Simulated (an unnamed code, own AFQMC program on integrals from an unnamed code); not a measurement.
# VCO+ (singlet): quantum Monte Carlo beside coupled cluster at distance V1–C2 = 1.522 Å, def2-SVP

Aim: compute VCO+ (singlet) with auxiliary-field quantum Monte Carlo on the same integrals as coupled cluster, and set the energies side by side.

Program: unnamed code, Gaussian basis, and an in-house AFQMC program on its integrals; all values are calculated. Level of theory: def2-SVP, frozen cores. These are calculated values, not measurements.

Plan: CCSD(T) on RHF; CCSDT(Q) on RHF; PBE (unrestricted); r2SCAN (unrestricted); PBE0 (unrestricted); B3LYP (unrestricted); wB97M-V (unrestricted); B2PLYP (unrestricted); Phaseless AFQMC, CISD trial on RHF; UHF; CCSD(T) on UHF; Phaseless AFQMC, CISD trial on UHF.

11 further runs of the same task are left out: 2 for a known fault of the program, 9 that didn't finish. Runs told in other sessions of the task aren't counted.

## (1) The geometry

The geometry derives from a PBE0/def2-TZVP stationary point (not a proven minimum). One bond is set to the value named and the two fragments are kept rigid.

3 atoms, charge 1, spin multiplicity 1.

Atoms are counted from 1 here; the program's logs count them from 0.

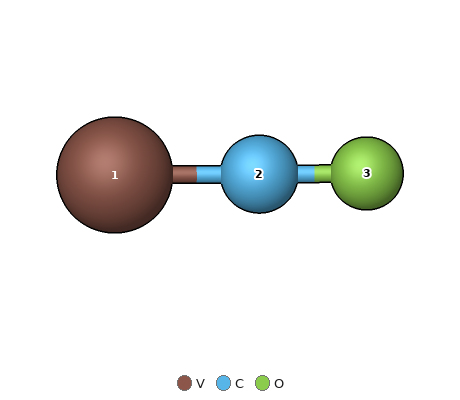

The geometry (vanadium brown, carbon blue, oxygen green); atoms are numbered from 1 in the order of the file.

Geometry (Å):

```
V     0.0000    0.0000    1.3919
C     0.0000    0.0000   -0.1301
O     0.0000    0.0000   -1.2619
```

## (2) CCSD(T) on RHF

in.yaml reads:

```yaml
crystal:
  periodic: [false, false, false]
  atoms:
    - {symbol: V, position_ang: [0.000000, 0.000000, 1.391933]}
    - {symbol: C, position_ang: [0.000000, 0.000000, -0.130067]}
    - {symbol: O, position_ang: [0.000000, 0.000000, -1.261867]}
basis:
  gaussian: {orbitals: def2-SVP}
total_charge: 1
magnetization: {spin_polarized: false}
correlation: {method: ccsd_t, electrons: outside_noble_gas, hamiltonian_folder: ham}
```

Run with:

```console
$ dft run in.yaml --threads 1 --pin off --events-out ev --progress --plain --max-ram 24576MiB --backend cuda --devices 0, --max-vram 18GiB
```

Log, shortened:

```text
Functional definition: HF
  name "HF"
  cite "Fock, Z. Phys. 61, 126 (1930) doi:10.1007/BF01340294"
  parent pbe
[...]
624 factors; integrals over basis functions are off by at most 9.0e-4 eV
[...]
mean field -28706.25570466 eV, -1054.9354393472 hartree, gradient 1.0e-5 eV, S^2 0.000000; 18 other end points of the search recorded, 0 dependent functions left out; unrestricted orbitals would lower it
[...]
determinant -28706.25570466 eV, -1054.9354393472 hartree, with singles and doubles -28717.88098447 eV, -1055.3626605004 hartree
determinant -28706.23825771 eV, -1054.9347981836 hartree, with singles and doubles -28717.89725027 eV, -1055.3632582576 hartree
determinant -28704.91286695 eV, -1054.8860909716 hartree, with singles and doubles -28716.25643303 eV, -1055.3029593361 hartree
determinant -28704.38498551 eV, -1054.8666916864 hartree, with singles and doubles -28715.75811926 eV, -1055.2846466427 hartree
determinant -28701.87076452 eV, -1054.7742957695 hartree, with singles and doubles -28712.88056224 eV, -1055.1788983730 hartree
determinant -28696.99608028 eV, -1054.5951544279 hartree, with singles and doubles -28707.33072968 eV, -1054.9749457880 hartree
determinant -28706.25570466 eV, -1054.9354393472 hartree, with singles and doubles -28717.90401354 eV, -1055.3635068031 hartree
determinant -28706.23825771 eV, -1054.9347981836 hartree, with singles and doubles -28717.91079026 eV, -1055.3637558430 hartree
[...]
11 core orbitals not correlated: weight in the atoms' cores, before any rotation towards them, 0.992 or more for the frozen orbitals, at most 0.005 for the correlated occupied ones
reference -28706.23825771 eV, -1054.9347981836 hartree; 7, 7 occupied and 41, 41 virtual orbitals, 624 factors
second order -11.46975368 eV of doubles, -0.00000000 eV of singles
cycle   1  -11.67253005 eV  change    2.5e-6 eV  update   5.5e-6
perturbative correction -0.65466876 eV, -0.0240586333 hartree
WARN: the results are in doubt because among natural orbitals full CI differs from the method by -0.100 eV
Total energy: -28718.56545652 eV, -1055.3878143844 hartree
In doubt: among natural orbitals full CI differs from the method by -0.100 eV
```

Run time: 6.5 s. Hardware: 1 × NVIDIA H100 80GB HBM3 with 1 thread of AMD EPYC 7R13 (Zen 3), shared host; peak host memory 0.8 GiB.

From the report: correlation -12.3272 eV; T1 0.042; largest double amplitude 0.06. The program marks this result as in doubt; its last lines say why.

This run also writes the integrals to the folder ham.

## (3) CCSDT(Q) on RHF

Edit in.yaml of step 2 so:

```diff
@@ -10,2 +10,2 @@
 magnetization: {spin_polarized: false}
-correlation: {method: ccsd_t, electrons: outside_noble_gas, hamiltonian_folder: ham}
+correlation: {method: ccsdt_q, electrons: outside_noble_gas}
```

Same command.

Log, shortened:

```text
Functional definition: HF
  name "HF"
  cite "Fock, Z. Phys. 61, 126 (1930) doi:10.1007/BF01340294"
  parent pbe
[...]
1104 factors; integrals over basis functions are off by at most 1.9e-7 eV
[...]
mean field -28706.25573286 eV, -1054.9354403838 hartree, gradient 9.9e-6 eV, S^2 0.000000; 18 other end points of the search recorded, 0 dependent functions left out; unrestricted orbitals would lower it
determinant -28706.25573286 eV, -1054.9354403838 hartree, with singles and doubles -28717.88102255 eV, -1055.3626619000 hartree
determinant -28706.23828616 eV, -1054.9347992291 hartree, with singles and doubles -28717.89728651 eV, -1055.3632595894 hartree
determinant -28704.91289705 eV, -1054.8860920777 hartree, with singles and doubles -28716.25647571 eV, -1055.3029609047 hartree
[...]
determinant -28696.99611523 eV, -1054.5951557123 hartree, with singles and doubles -28707.33076460 eV, -1054.9749470712 hartree
determinant -28706.25573286 eV, -1054.9354403838 hartree, with singles and doubles -28717.90405182 eV, -1055.3635082099 hartree
determinant -28706.23828616 eV, -1054.9347992291 hartree, with singles and doubles -28717.91082729 eV, -1055.3637572038 hartree
[...]
11 core orbitals not correlated: weight in the atoms' cores, before any rotation towards them, 0.992 or more for the frozen orbitals, at most 0.005 for the correlated occupied ones
reference -28706.23828616 eV, -1054.9347992291 hartree; 7, 7 occupied and 41, 41 virtual orbitals, 1104 factors
second order -11.46978090 eV of doubles, -0.00000000 eV of singles
cycle   1  -10.76621989 eV  change    7.0e-1 eV  update   1.8e-1
[...]
cycle  39  -12.40009468 eV  change   -4.1e-7 eV  update   3.0e-7
perturbative correction -0.11075918 eV, -0.0040703247 hartree
Total energy: -28718.74914002 eV, -1055.3945646282 hartree
```

Run time: 8.5 s. Hardware: 1 × NVIDIA H100 80GB HBM3 with 1 thread of AMD EPYC 7R13 (Zen 3), shared host; peak host memory 0.81 GiB.

From the report: correlation -12.5109 eV; T1 0.040; largest double amplitude 0.08.

## (4) PBE (unrestricted)

Edit in.yaml of step 3 so:

```diff
@@ -9,3 +9,4 @@
 total_charge: 1
-magnetization: {spin_polarized: false}
-correlation: {method: ccsdt_q, electrons: outside_noble_gas}
+magnetization: {spin_polarized: true, initial_magnetization: 0}
+hamiltonian: {xc: {name: PBE}}
+output: {orbitals: {seedname: orbitals}}
```

Run with:

```console
$ dft run in.yaml --threads 1 --pin off --events-out ev --progress --plain --max-ram 8192MiB --backend cpu
```

Log, shortened:

```text
Functional definition: PBE
  name "PBE"
  cite "Perdew, Burke & Ernzerhof, Phys. Rev. Lett. 77, 3865 (1996) doi:10.1103/PhysRevLett.77.3865"
  parent pbe
[...]
683 factors; their error is unknown
[...]
mean field -28744.54299066 eV, -1056.3424711557 hartree, gradient 8.3e-6 eV, S^2 1.187964; 24 other end points of the search recorded, 0 dependent functions left out
reference -28744.54302670 eV, -1056.3424724800 hartree; 18, 18 occupied and 41, 41 virtual orbitals, 683 factors
Total energy: -28744.54302670 eV, -1056.3424724800 hartree
```

Run time: 20 s. Hardware: 1 thread of AMD EPYC 7R13 (Zen 3), shared host; peak memory 0.74 GiB.

From the report: ⟨S²⟩ of the determinant 1.188 (pure singlet: 0.00). The determinant of PBE (⟨S²⟩ 1.19) is far from a pure spin state, so its energy mixes those of several spin states; that is harmless only where they are near-degenerate.

## (5) r2SCAN (unrestricted)

Edit in.yaml of step 4 so:

```diff
@@ -10,3 +10,2 @@
 magnetization: {spin_polarized: true, initial_magnetization: 0}
-hamiltonian: {xc: {name: PBE}}
-output: {orbitals: {seedname: orbitals}}
+hamiltonian: {xc: {name: r2SCAN}}
```

The command is unchanged.

Log, shortened:

```text
Functional definition: r2SCAN
  name "r2SCAN"
  cite "Furness, Kaplan, Ning, Perdew & Sun, J. Phys. Chem. Lett. 11, 8208 (2020) doi:10.1021/acs.jpclett.0c02405"
  cite "Furness, Kaplan, Ning, Perdew & Sun, J. Phys. Chem. Lett. 11, 9248 (2020) doi:10.1021/acs.jpclett.0c03077"
  parent r2scan
[...]
683 factors; their error is unknown
[...]
mean field -28751.57818452 eV, -1056.6010097616 hartree, gradient 7.1e-6 eV, S^2 1.308223; 12 other end points of the search recorded, 0 dependent functions left out
reference -28751.57819569 eV, -1056.6010101719 hartree; 18, 18 occupied and 41, 41 virtual orbitals, 683 factors
Total energy: -28751.57819569 eV, -1056.6010101719 hartree
```

Wall time 38 s (1 thread of AMD EPYC 7R13 (Zen 3), shared host); peak memory 1.5 GiB.

From the report: ⟨S²⟩ of the determinant 1.308 (pure singlet: 0.00). The determinant of r2SCAN (⟨S²⟩ 1.31) is far from a pure spin state, so its energy mixes those of several spin states; that is harmless only where they are near-degenerate.

## (6) PBE0 (unrestricted)

Edit in.yaml of step 5 so:

```diff
@@ -10,2 +10,3 @@
 magnetization: {spin_polarized: true, initial_magnetization: 0}
-hamiltonian: {xc: {name: r2SCAN}}
+hamiltonian: {xc: {name: PBE0}}
+output: {orbitals: {seedname: orbitals}}
```

Same command.

Log, shortened:

```text
Functional definition: PBE0
  name "PBE0"
  cite "Adamo & Barone, J. Chem. Phys. 110, 6158 (1999) doi:10.1063/1.478522"
  cite "Perdew, Burke & Ernzerhof, Phys. Rev. Lett. 77, 3865 (1996) doi:10.1103/PhysRevLett.77.3865"
  parent pbe
[...]
624 factors; integrals over basis functions are off by at most 9.0e-4 eV
[...]
mean field -28744.56533884 eV, -1056.3432924363 hartree, gradient 1.1e-5 eV, S^2 1.171618; 11 other end points of the search recorded, 0 dependent functions left out
reference -28744.56536309 eV, -1056.3432933275 hartree; 18, 18 occupied and 41, 41 virtual orbitals, 624 factors
Total energy: -28744.56536309 eV, -1056.3432933275 hartree
```

Wall time 12 s (1 thread of AMD EPYC 7R13 (Zen 3), shared host); peak memory 1.5 GiB.

From the report: ⟨S²⟩ of the determinant 1.172 (pure singlet: 0.00). The determinant of PBE0 (⟨S²⟩ 1.17) is far from a pure spin state, so its energy mixes those of several spin states; that is harmless only where they are near-degenerate.

## (7) B3LYP (unrestricted)

Edit in.yaml of step 6 so:

```diff
@@ -10,3 +10,2 @@
 magnetization: {spin_polarized: true, initial_magnetization: 0}
-hamiltonian: {xc: {name: PBE0}}
-output: {orbitals: {seedname: orbitals}}
+hamiltonian: {xc: {name: B3LYP}}
```

The command is unchanged.

Log, shortened:

```text
Functional definition: B3LYP
  name "B3LYP"
  cite "Stephens, Devlin, Chabalowski & Frisch, J. Phys. Chem. 98, 11623 (1994) doi:10.1021/j100096a001"
  cite "Becke, Phys. Rev. A 38, 3098 (1988) doi:10.1103/PhysRevA.38.3098"
  cite "Lee, Yang & Parr, Phys. Rev. B 37, 785 (1988) doi:10.1103/PhysRevB.37.785"
  cite "Vosko, Wilk & Nusair, Can. J. Phys. 58, 1200 (1980) doi:10.1139/p80-159"
[...]
624 factors; integrals over basis functions are off by at most 9.0e-4 eV
[...]
mean field -28754.00263405 eV, -1056.6901066384 hartree, gradient 7.6e-6 eV, S^2 1.173566; 10 other end points of the search recorded, 0 dependent functions left out
reference -28754.00280934 eV, -1056.6901130800 hartree; 18, 18 occupied and 41, 41 virtual orbitals, 624 factors
Total energy: -28754.00280934 eV, -1056.6901130800 hartree
```

Run time: 14 s. Hardware: 1 thread of AMD EPYC 7R13 (Zen 3), shared host; peak memory 1.5 GiB.

From the report: ⟨S²⟩ of the determinant 1.174 (pure singlet: 0.00). The determinant of B3LYP (⟨S²⟩ 1.17) is far from a pure spin state, so its energy mixes those of several spin states; that is harmless only where they are near-degenerate.

## (8) wB97M-V (unrestricted)

Edit in.yaml of step 7 so:

```diff
@@ -10,2 +10,3 @@
 magnetization: {spin_polarized: true, initial_magnetization: 0}
-hamiltonian: {xc: {name: B3LYP}}
+hamiltonian: {xc: {name: wB97M-V}}
+output: {orbitals: {seedname: orbitals}}
```

The command is unchanged.

Log, shortened:

```text
Functional definition: wB97M-V
  name "wB97M-V"
  cite "Mardirossian & Head-Gordon, J. Chem. Phys. 144, 214110 (2016) doi:10.1063/1.4952647"
  cite "Becke, J. Chem. Phys. 107, 8554 (1997) doi:10.1063/1.475007"
  cite "Vydrov & Van Voorhis, J. Chem. Phys. 133, 244103 (2010) doi:10.1063/1.3521275"
  # Of w^i u^j: cxij and so on, Table III.
[...]
  gx(w, u) = 1 - cx + cx01*u + cx10*w
  gss(w, u) = css00 + css04*u^4 + css10*w + css20*w^2 + css43*w^4*u^3
  gos(w, u) = cos00 + cos10*w + (cos20 + cos21*u)*w^2 + (cos60 + cos61*u)*w^6
[...]
      + integral(e_c_pw_mod_opposite_spin*gos(b97_w_opposite, b97_u_opposite)) + vv10(b, c)
624 factors; integrals over basis functions are off by at most 9.0e-4 eV
111 factors; integrals over basis functions are off by at most 1.7e-4 eV
[...]
mean field -28750.89957326 eV, -1056.5760712576 hartree, gradient 4.2e-6 eV, S^2 0.935660; 12 other end points of the search recorded, 0 dependent functions left out
reference -28750.89961641 eV, -1056.5760728432 hartree; 18, 18 occupied and 41, 41 virtual orbitals, 624 factors
Total energy: -28750.89961641 eV, -1056.5760728432 hartree
```

Run time: 49 s. Hardware: 1 thread of AMD EPYC 7R13 (Zen 3), shared host; peak memory 1.5 GiB.

From the report: ⟨S²⟩ of the determinant 0.936 (pure singlet: 0.00). The determinant of wB97M-V (⟨S²⟩ 0.94) is far from a pure spin state, so its energy mixes those of several spin states; that is harmless only where they are near-degenerate.

## (9) B2PLYP (unrestricted)

Edit in.yaml of step 8 so:

```diff
@@ -10,3 +10,3 @@
 magnetization: {spin_polarized: true, initial_magnetization: 0}
-hamiltonian: {xc: {name: wB97M-V}}
-output: {orbitals: {seedname: orbitals}}
+hamiltonian: {xc: {name: B2PLYP}}
+correlation: {electrons: outside_noble_gas}
```

Same command.

Log, shortened:

```text
Functional definition: B2PLYP
  name "B2PLYP"
  cite "Grimme, J. Chem. Phys. 124, 034108 (2006) doi:10.1063/1.2148954"
  cite "Becke, Phys. Rev. A 38, 3098 (1988) doi:10.1103/PhysRevA.38.3098"
  cite "Lee, Yang & Parr, Phys. Rev. B 37, 785 (1988) doi:10.1103/PhysRevB.37.785"
[...]
624 factors; integrals over basis functions are off by at most 9.0e-4 eV
[...]
mean field -28739.46765671 eV, -1056.1559560732 hartree, gradient 5.9e-6 eV, S^2 1.219882; 13 other end points of the search recorded, 0 dependent functions left out
11 core orbitals not correlated: weight in the atoms' cores, before any rotation towards them, 0.992 or more for the frozen orbitals, at most 0.005 for the correlated occupied ones
reference -28739.46776237 eV, -1056.1559599563 hartree; 7, 7 occupied and 41, 41 virtual orbitals, 624 factors
second order -14.90634682 eV of doubles, -0.00000000 eV of singles
Total energy: -28743.49247601 eV, -1056.3038654546 hartree
```

Wall time 25 s (1 thread of AMD EPYC 7R13 (Zen 3), shared host); peak memory 1.5 GiB.

From the report: ⟨S²⟩ of the determinant 1.220 (pure singlet: 0.00). The determinant of B2PLYP (⟨S²⟩ 1.22) is far from a pure spin state, so its energy mixes those of several spin states; that is harmless only where they are near-degenerate.

## (10) Phaseless AFQMC, CISD trial on RHF

It reads the integrals that the CCSD(T) run on this determinant wrote.

Run with:

```console
$ afqmc ham --method phaseless --trial cisd --walkers 4000 --populations 20 --least-time 60 --time-step 0.005 --steps-per-block 50 --equilibration-blocks 40 --max-blocks 4000 --target-error 0.00022 --factor-cut 1e-05 --seed 6412 --release-times 0.24,0.6,1.2,1.8,2.6 --release-step 0.04 --release-every 3 --taylor-order 6
```

Log:

```text
orbitals 48  electrons 7 7  factors 421 of 624
reference energy -1054.93479818 Eh
CCSD correlation -0.42895775 Eh in 18 cycles, weight of the determinant in the CISD state 0.7997
energy of the start -1055.363765 Eh
 block  time / (1/Eh)  mean weight  energy / Eh
     1     0.250  0.9997  -1055.357780
     2     0.500  0.9999  -1055.366042
     3     0.750  0.9999  -1055.371329
     4     1.000  1.0001  -1055.377129
     5     1.250  1.0000  -1055.377615
     6     1.500  0.9999  -1055.382684
     7     1.750  0.9998  -1055.382886
     8     2.000  0.9999  -1055.384950
     9     2.250  1.0003  -1055.386980
    10     2.500  1.0001  -1055.388625
    17     4.250  1.0000  -1055.387582
    25     6.250  1.0002  -1055.388883
    33     8.250  0.9999  -1055.393064
    41    10.250  1.0002  -1055.389756
    49    12.250  0.9998  -1055.388686
    57    14.250  1.0003  -1055.392554
    65    16.250  0.9996  -1055.395885
    73    18.250  0.9999  -1055.389243
    81    20.250  1.0003  -1055.389709
    89    22.250  0.9996  -1055.392105
    97    24.250  1.0000  -1055.393512
   105    26.250  1.0003  -1055.396808
   113    28.250  1.0000  -1055.391814
   121    30.250  0.9999  -1055.391775
   129    32.250  1.0003  -1055.395745
   137    34.250  0.9999  -1055.396677
   145    36.250  0.9998  -1055.393006
   153    38.250  0.9999  -1055.394369
   161    40.250  1.0000  -1055.398209
   169    42.250  0.9992  -1055.392623
   177    44.250  1.0000  -1055.390814
   185    46.250  0.9999  -1055.397843
   193    48.250  1.0000  -1055.394825
   201    50.250  0.9999  -1055.393326
   209    52.250  1.0000  -1055.394296
   217    54.250  1.0001  -1055.393728
   225    56.250  1.0004  -1055.391503
   233    58.250  1.0006  -1055.392828
   241    60.250  1.0004  -1055.397997
   249    62.250  0.9996  -1055.387255
   257    64.250  1.0005  -1055.393252
   265    66.250  1.0005  -1055.393177
   273    68.250  1.0005  -1055.391010
   281    70.250  1.0002  -1055.390140
   289    72.250  0.9999  -1055.398662
   297    74.250  0.9997  -1055.393500
   305    76.250  0.9995  -1055.393053
   313    78.250  1.0005  -1055.390605
   321    80.250  1.0001  -1055.390510
   329    82.250  0.9999  -1055.391942
   337    84.250  0.9997  -1055.392528
   345    86.250  0.9996  -1055.391219
error from the spread of 20 populations
released: time / (1/Eh)  energy / Eh  error  mean overlap
  0.24  -1055.394110  0.000337  0.9986
  0.60  -1055.395047  0.000287  0.9990
  1.20  -1055.396213  0.000410  0.9936
  1.80  -1055.396200  0.000393  0.9906
  2.60  -1055.395977  0.000832  0.9934
energy -1055.393157 +/- 0.000280 Eh
```

Hardware: 1 × NVIDIA H100 80GB HBM3 with 2 threads of AMD EPYC 7R13 (Zen 3), shared host.

Energy -28718.7108 ± 0.0076 eV. Caveats: constraint bias not in the error; large difference.

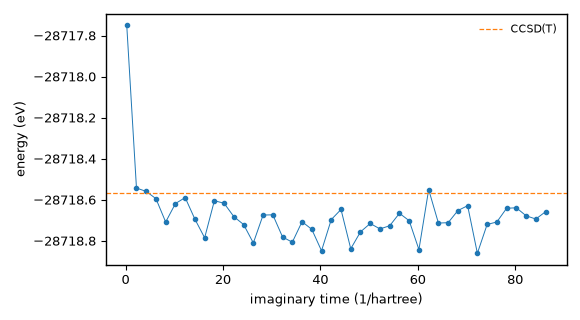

Block energies along the walk.

## (11) UHF

Edit in.yaml of step 9 so:

```diff
@@ -10,3 +10,3 @@
 magnetization: {spin_polarized: true, initial_magnetization: 0}
-hamiltonian: {xc: {name: B2PLYP}}
-correlation: {electrons: outside_noble_gas}
+hamiltonian: {xc: hf}
+output: {orbitals: {seedname: orbitals}}
```

Run with:

```console
$ dft run in.yaml --threads 1 --pin off --events-out ev --progress --plain --max-ram 24576MiB --backend cuda --devices 0, --max-vram 18GiB
```

Log, shortened:

```text
Functional definition: HF
  name "HF"
  cite "Fock, Z. Phys. 61, 126 (1930) doi:10.1007/BF01340294"
  parent pbe
[...]
624 factors; integrals over basis functions are off by at most 9.0e-4 eV
[...]
mean field -28707.00411797 eV, -1054.9629430291 hartree, gradient 8.5e-6 eV, S^2 1.629264; 22 other end points of the search recorded, 0 dependent functions left out
reference -28707.00411797 eV, -1054.9629430291 hartree; 18, 18 occupied and 41, 41 virtual orbitals, 624 factors
Total energy: -28707.00411797 eV, -1054.9629430291 hartree
```

Run time: 6.5 s. Hardware: 1 × NVIDIA H100 80GB HBM3 with 1 thread of AMD EPYC 7R13 (Zen 3), shared host; peak host memory 1.5 GiB.

From the report: ⟨S²⟩ of the determinant 1.629 (pure singlet: 0.00). The determinant of HF (⟨S²⟩ 1.63) is far from a pure spin state, so its energy mixes those of several spin states; that is harmless only where they are near-degenerate.

(Part 1 of 2 ends here.)
